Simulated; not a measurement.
Run report: C, field-gradient calculation

C (16 atoms in the cell), computed with DFT, PBE, dispersion d3bj, plane waves, PAW, no spin polarisation.

The structure derives from an entry of the Crystallography Open Database.

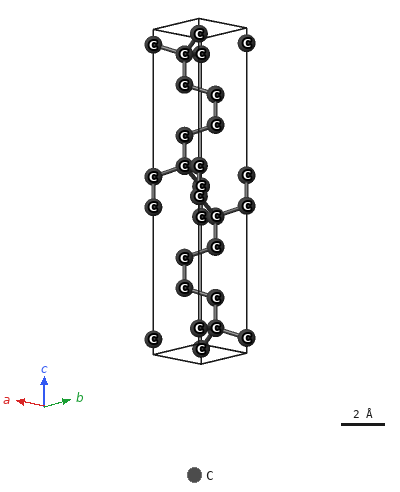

**Figure 1.** The input geometry (ball-and-stick view of the cell of the calculation, seen at an oblique angle).

Input
```yaml
crystal:
  lattice:
    - [2.5221, 0.0, 0.0]
    - [-1.26105, 2.1842026709, 0.0]
    - [0.0, 0.0, 16.4743]
  atoms:
    - { symbol: C, position: [0.0, 0.0, 0.04688] }
    - { symbol: C, position: [0.0, 0.0, 0.54688] }
    - { symbol: C, position: [0.0, 0.0, 0.45312] }
    - { symbol: C, position: [0.0, 0.0, 0.95312] }
    - { symbol: C, position: [0.3333333333, 0.6666666667, 0.07813] }
    - { symbol: C, position: [0.6666666667, 0.3333333333, 0.57813] }
    - { symbol: C, position: [0.3333333333, 0.6666666667, 0.42187] }
    - { symbol: C, position: [0.6666666667, 0.3333333333, 0.92187] }
    - { symbol: C, position: [0.3333333333, 0.6666666667, 0.17188] }
    - { symbol: C, position: [0.6666666667, 0.3333333333, 0.67188] }
    - { symbol: C, position: [0.3333333333, 0.6666666667, 0.32812] }
    - { symbol: C, position: [0.6666666667, 0.3333333333, 0.82812] }
    - { symbol: C, position: [0.3333333333, 0.6666666667, 0.79688] }
    - { symbol: C, position: [0.6666666667, 0.3333333333, 0.29688] }
    - { symbol: C, position: [0.3333333333, 0.6666666667, 0.70312] }
    - { symbol: C, position: [0.6666666667, 0.3333333333, 0.20312] }
kpoints:
  mp_grid: { grid: [12, 12, 2] }
scf:
  occupations: { method: fermi_dirac, width: 0.05 }
hamiltonian:
  xc: pbe
  pseudopotentials: { kind: paw }
  dispersion: d3bj
output:
  forces: true
  stress: true
  populations: true
  efg: { contact_densities: true }
```

Launched with:
```bash
dft run input.yaml --threads 1 --pin off --max-ram 2560MiB --backend cpu --events-out ev --progress --plain --runs-dir out
```

The program's output
```
Engine: dft, x86_64-unknown-linux-gnu
Pseudopotentials: kind: paw
Pseudopotential: C, paw, valence charge 4, recommended cutoff 420 eV (normal), C.paw
Functional definition: PBE
  parameter kappa = 0.804
  parameter beta = 0.06672455060314922
  exchange = pbe_x(kappa = kappa, mu = beta*pi^2/3)
  correlation = pbe_c(beta = beta)
Crystal: 16 atoms, lattice volume = 90.753 Å³
Basis set: ecut = 420 eV, 1789 PW (Γ), exchange–correlation on 36×36×240 points (8 copies of the dense FFT grid, shifted against one another)
Bands: 48, of which v1, the nominal top of the filled ones, is band 32 counted from 1 (31 counted from 0)
Symmetry: 24 space group operations
Space group: P63/mmc (ITA 194), of the structure as read, at distance tolerance 4.5e-5 Å
k-points: 38 of 288
Non-local potential: C, projectors of the file, l = 0: 2, l = 1: 2, l = 2: 1
PAW form: soft (Blöchl's): semilocal exchange-correlation on the pseudo side does not see the compensation charge
PAW one-centre angular grid: C, 110 points (default); XC on 64 Gauss nodes
Initial density: superposition of atomic densities (neutral atoms: chi_scale 0, normalization atom), corrected by the library's trained network
Initial wavefunctions: pseudopotential atomic-orbital guess
Functional: x = pbe(κ = 0.804, μ = 0.2195149727645171), c = pbe(β = 0.06672455060314922)
SCF iter   1: F=—  HF=-4015.896733 eV  |F-HF|=—  |Δ(HF+E_count)|=         —  Δρ=3.02e-3  dr2=5.35e-3  ethr=1.77e-3  ⟨swp⟩=5.9  Hψ=8144  notcnv=0  defer=85
preconditioner: auto → none  [insulator: Δε(μ)=4.376 eV  Ē_g=17.050 eV  σ=0.050 eV  W_gap=1.00  n_scr=12 (ndim 8)  ℏωp=31.2 eV  f_vac=0.000  D(μ)=0.00/eV (n_scr^D=0)  ε∞_Penn≈4.3]
SCF iter   2: F=—  HF=-4015.896680 eV  |F-HF|=—  |Δ(HF+E_count)|=   5.35e-5  Δρ=1.30e-3  dr2=7.53e-4  ethr=8.36e-6  ⟨swp⟩=2.5  Hψ=3107  notcnv=0  defer=157
SCF iter   3: F=—  HF=-4015.896943 eV  |F-HF|=—  |Δ(HF+E_count)|=   2.64e-4  Δρ=2.67e-4  dr2=4.86e-5  ethr=1.18e-6  ⟨swp⟩=2.1  Hψ=2402  notcnv=0  defer=157
SCF iter   4: F=—  HF=-4015.896995 eV  |F-HF|=—  |Δ(HF+E_count)|=   5.17e-5  Δρ=9.26e-5  dr2=1.96e-6  ethr=7.59e-8  ⟨swp⟩=2.0  Hψ=2360  notcnv=0  defer=157
iter 5 did not close the SCF: its close was put off for the readings that it lacked (scf_convergence_deferred on its scf_iter line)
SCF iter   5: F=-4015.896999 eV  HF=-4015.896998 eV  |F-HF|=2.30e-8  |Δ(HF+E_count)|=   3.45e-6  Δρ=1.27e-5  dr2=7.96e-8  ethr=3.06e-9  ⟨swp⟩=2.0  Hψ=2523  notcnv=0  defer=157
SCF iter   6: F=-4015.896999 eV  HF=-4015.896999 eV  |F-HF|=2.15e-10  |Δ(HF+E_count)|=   5.30e-8  Δρ=2.22e-6  dr2=3.06e-9  ethr=1.24e-10  ⟨swp⟩=9.1  Hψ=8398  notcnv=0
SCF 1 converged in 6 iterations: F = -4015.896999 eV  dr2 = 3.06e-9
  greatest PAW one-centre occupation: 0.645 electrons in one spin orbital (limit 2), on the C atom at site 15 (counted from 0), in its partial waves of l = 0
SCF converged after 6 iterations
Free energy (F): -4015.896999 eV
Harris-Foulkes:  -4015.896999 eV  (|F-HF|=2.15e-10)
Internal energy: -4015.896999 eV  (E = F + TS)
E sigma→0 (E₀):  -4015.896999 eV
Fermi energy:    15.530571 eV
--- Per-component energies (eV) ---
  E_band       = 277.576651
  E_kinetic    = 1476.223028
  E_local      = -981.082853  (includes V_loc(G=0)·N_el)
  E_nonlocal   = 426.624747
  E_hartree    = 215.050599
  E_xc         = -779.501143
  E_vxc        = -967.725898  (∫ρ·V_xc dr)
  E_paw        = -1587.516579  (= ΣΔE_a)
  E_vpaw       = -106.562665  (= ΣTr[D̂ρ^β])
  E_aug_tail   = 0.000140  (compensation charges beyond the density's cutoff)
  E_ewald      = -2782.633493
  E_disp       = -3.061445  (pairwise vdW)
  E_smearing   = -0.000000  (= −TS)
  E_closure    = 0.000000  (closes the sum)
  Σ components = -4015.896999   (vs F -4015.896999, Δ=0.00e0)
--- Forces (eV/Å), atoms counted from 1 ---
  atom   1  C      0.00000000    -0.00000000    -0.01171173
  atom   2  C      0.00000000     0.00000000    -0.01171173
  atom   3  C     -0.00000000    -0.00000000     0.01171173
  atom   4  C     -0.00000000     0.00000000     0.01171173
  atom   5  C     -0.00000000     0.00000000     0.01672096
  atom   6  C      0.00000000    -0.00000000     0.01672096
  atom   7  C     -0.00000000     0.00000000    -0.01672096
  atom   8  C      0.00000000    -0.00000000    -0.01672096
  atom   9  C      0.00000000    -0.00000000    -0.31287736
  atom  10  C      0.00000000     0.00000000    -0.31287736
  atom  11  C      0.00000000    -0.00000000     0.31287736
  atom  12  C      0.00000000     0.00000000     0.31287736
  atom  13  C      0.00000000    -0.00000000     0.32379745
  atom  14  C      0.00000000     0.00000000     0.32379745
  atom  15  C      0.00000000    -0.00000000    -0.32379745
  atom  16  C      0.00000000     0.00000000    -0.32379745
  max |Σ_I F_I| component: 2.22e-16 eV/Å
--- Stress (GPa, compression-positive) ---
       -5.432899       0.000000       0.000000
        0.000000      -5.432899       0.000000
        0.000000       0.000000       0.683519
  P = ⅓ Tr σ = -3.3941 GPa (-33.941 kbar)
--- PAW observables at the nuclei: V_zz in 10²¹ V/m², potentials from the cell's mean, atoms counted from 1 ---
  atom   1  C  V_zz =    +0.005106   η = 0.0000   by run symmetry: allowed
            electrostatic potential = -419.202223 V   contact ρ = 866.313948 e/Å³
  atom   2  C  V_zz =    +0.005106   η = 0.0000   by run symmetry: allowed
            electrostatic potential = -419.202223 V   contact ρ = 866.313948 e/Å³
  atom   3  C  V_zz =    +0.005106   η = 0.0000   by run symmetry: allowed
            electrostatic potential = -419.202223 V   contact ρ = 866.313948 e/Å³
  atom   4  C  V_zz =    +0.005106   η = 0.0000   by run symmetry: allowed
            electrostatic potential = -419.202223 V   contact ρ = 866.313948 e/Å³
  atom   5  C  V_zz =    +0.015217   η = 0.0000   by run symmetry: allowed
            electrostatic potential = -419.196675 V   contact ρ = 866.310492 e/Å³
  atom   6  C  V_zz =    +0.015217   η = 0.0000   by run symmetry: allowed
            electrostatic potential = -419.196675 V   contact ρ = 866.310492 e/Å³
  atom   7  C  V_zz =    +0.015217   η = 0.0000   by run symmetry: allowed
            electrostatic potential = -419.196675 V   contact ρ = 866.310492 e/Å³
  atom   8  C  V_zz =    +0.015217   η = 0.0000   by run symmetry: allowed
            electrostatic potential = -419.196675 V   contact ρ = 866.310492 e/Å³
  atom   9  C  V_zz =    -0.027242   η = 0.0000   by run symmetry: allowed
            electrostatic potential = -419.176333 V   contact ρ = 866.342343 e/Å³
  atom  10  C  V_zz =    -0.027242   η = 0.0000   by run symmetry: allowed
            electrostatic potential = -419.176333 V   contact ρ = 866.342343 e/Å³
  atom  11  C  V_zz =    -0.027242   η = 0.0000   by run symmetry: allowed
            electrostatic potential = -419.176333 V   contact ρ = 866.342343 e/Å³
  atom  12  C  V_zz =    -0.027242   η = 0.0000   by run symmetry: allowed
            electrostatic potential = -419.176333 V   contact ρ = 866.342343 e/Å³
  atom  13  C  V_zz =    +0.099474   η = 0.0000   by run symmetry: allowed
            electrostatic potential = -419.176404 V   contact ρ = 866.361563 e/Å³
  atom  14  C  V_zz =    +0.099474   η = 0.0000   by run symmetry: allowed
            electrostatic potential = -419.176404 V   contact ρ = 866.361563 e/Å³
  atom  15  C  V_zz =    +0.099474   η = 0.0000   by run symmetry: allowed
            electrostatic potential = -419.176404 V   contact ρ = 866.361563 e/Å³
  atom  16  C  V_zz =    +0.099474   η = 0.0000   by run symmetry: allowed
            electrostatic potential = -419.176404 V   contact ρ = 866.361563 e/Å³
--- Band table (eV; the first three rows and the last of 38) ---
  k-point 0: bands = ["-8.1700", "-7.7572", "-7.7174", "-6.4647", "-6.4409", "-4.3892", "-4.3767", "-2.3757", "-0.0723", "2.6277", "2.6609", "6.7182", "6.7556", "10.4561", "10.4561", "10.6899", "10.6899", "10.8133", "10.8133", "10.8689", "10.9394", "11.5288", "11.5288", "11.6346", "11.6346", "12.6633", "12.6633", "12.7687", "12.7687", "13.2731", "13.3851", "13.3851", "18.7544", "18.7544", "19.0336", "19.4181", "19.4181", "19.7861", "19.7861", "20.0145", "20.3711", "20.7989", "20.7989", "21.0366", "21.2108", "21.2108", "21.5667", "21.5877"]
  k-point 1: bands = ["-8.0619", "-8.0619", "-7.1992", "-7.1992", "-5.5066", "-5.5066", "-3.1614", "-3.1614", "0.8922", "0.8922", "4.6316", "4.6316", "8.8725", "8.8725", "10.5273", "10.5273", "10.5273", "10.5273", "11.1105", "11.1105", "11.1105", "11.1105", "12.1391", "12.1391", "12.1391", "12.1391", "12.5619", "12.5619", "13.1923", "13.1923", "13.1923", "13.1923", "18.9852", "18.9852", "18.9852", "18.9852", "19.4241", "19.4241", "20.3306", "20.3306", "20.3306", "20.3306", "20.8108", "20.8108", "21.4728", "21.4728", "21.4728", "21.4728"]
  k-point 2: bands = ["-7.9993", "-7.5873", "-7.5472", "-6.2972", "-6.2730", "-4.2272", "-4.2141", "-2.2243", "0.0846", "2.7614", "2.7952", "6.7974", "6.8353", "9.5930", "9.8549", "9.9691", "10.0722", "10.3418", "10.4375", "10.6566", "10.7649", "10.8988", "10.9428", "11.2344", "11.3144", "11.9150", "12.0689", "12.4177", "12.4941", "12.6776", "13.0181", "13.1293", "18.7971", "19.1392", "19.2375", "19.3837", "19.7002", "19.8357", "20.1421", "20.4527", "20.7130", "20.9447", "21.0308", "21.2751", "21.5031", "21.6280", "21.6312", "21.9286"]
  k-point 37: bands = ["-0.9633", "-0.9633", "-0.7159", "-0.7159", "-0.6617", "-0.6617", "-0.4215", "-0.4215", "1.4384", "1.4384", "1.8667", "1.8667", "2.0754", "2.0754", "2.7183", "2.7183", "3.5572", "3.5572", "4.5829", "4.5829", "4.9069", "4.9069", "5.4969", "5.4969", "7.3937", "7.3937", "7.8612", "7.8612", "8.1178", "8.1178", "8.9051", "8.9051", "19.1062", "19.1062", "19.9089", "19.9089", "21.3422", "21.3422", "22.6162", "22.6162", "23.0051", "23.0051", "25.3887", "25.3887", "25.5155", "25.5155", "25.7712", "25.7712"]
--- Löwdin populations: 16 sites ---
  site symbol       q [e]
     0      C      3.9860
     1      C      3.9860
     2      C      3.9860
     3      C      3.9860
     4      C      3.9857
     5      C      3.9857
     6      C      3.9857
     7      C      3.9857
     8      C      3.9810
     9      C      3.9810
    10      C      3.9810
    11      C      3.9810
    12      C      3.9913
    13      C      3.9913
    14      C      3.9913
    15      C      3.9913
  spilling = 0.003506 (of n_electrons = 64.000000)
```

File populations.tsv
```
# site	symbol	l	j	q
# orbitals = lowdin
# n_electrons = 64.000000
# spilling = 0.003506
0	C	0_2S	-	0.946087
0	C	1_2P	-	3.039890
1	C	0_2S	-	0.946087
1	C	1_2P	-	3.039890
2	C	0_2S	-	0.946087
2	C	1_2P	-	3.039890
3	C	0_2S	-	0.946087
3	C	1_2P	-	3.039890
4	C	0_2S	-	0.945808
4	C	1_2P	-	3.039885
5	C	0_2S	-	0.945808
5	C	1_2P	-	3.039885
6	C	0_2S	-	0.945808
6	C	1_2P	-	3.039885
7	C	0_2S	-	0.945808
7	C	1_2P	-	3.039885
8	C	0_2S	-	0.946316
8	C	1_2P	-	3.034668
9	C	0_2S	-	0.946316
9	C	1_2P	-	3.034668
10	C	0_2S	-	0.946316
10	C	1_2P	-	3.034668
11	C	0_2S	-	0.946316
11	C	1_2P	-	3.034668
12	C	0_2S	-	0.949082
12	C	1_2P	-	3.042175
13	C	0_2S	-	0.949082
13	C	1_2P	-	3.042175
14	C	0_2S	-	0.949082
14	C	1_2P	-	3.042175
15	C	0_2S	-	0.949082
15	C	1_2P	-	3.042175
```

Summary

| quantity | value |
| --- | --- |
| outcome | converged |
| space group (tolerance 0.01 Å) | P6₃/mmc (194) |
| electrons treated | 64 |
| free energy | −4015.8970 eV |
| Fermi energy | 15.531 eV |
| gap on the k-point mesh | 4.37 eV |
| pressure | −3.39 GPa |
| field gradient V_zz (10²¹ V/m²) | C 0.0051, C 0.0051, C 0.0051, C 0.0051, C 0.0152, C 0.0152, C 0.0152, C 0.0152 (the first 8 of 16 sites) |
| largest force (length of the vector) | 0.324 eV/Å |
| hardware | 1 thread of Intel Xeon @ 2.90GHz (Ice Lake), 64 GiB of memory available, shared host |
| wall time | 9.4 s |
| peak memory | 0.49 GiB |

Settings chosen away from the usual ones: hamiltonian.dispersion = "d3bj", kpoints.mp_grid.grid = [12, 12, 2]. These settings are looser than, or depart from, a standard set-up, so the numbers are not reference values for this system.
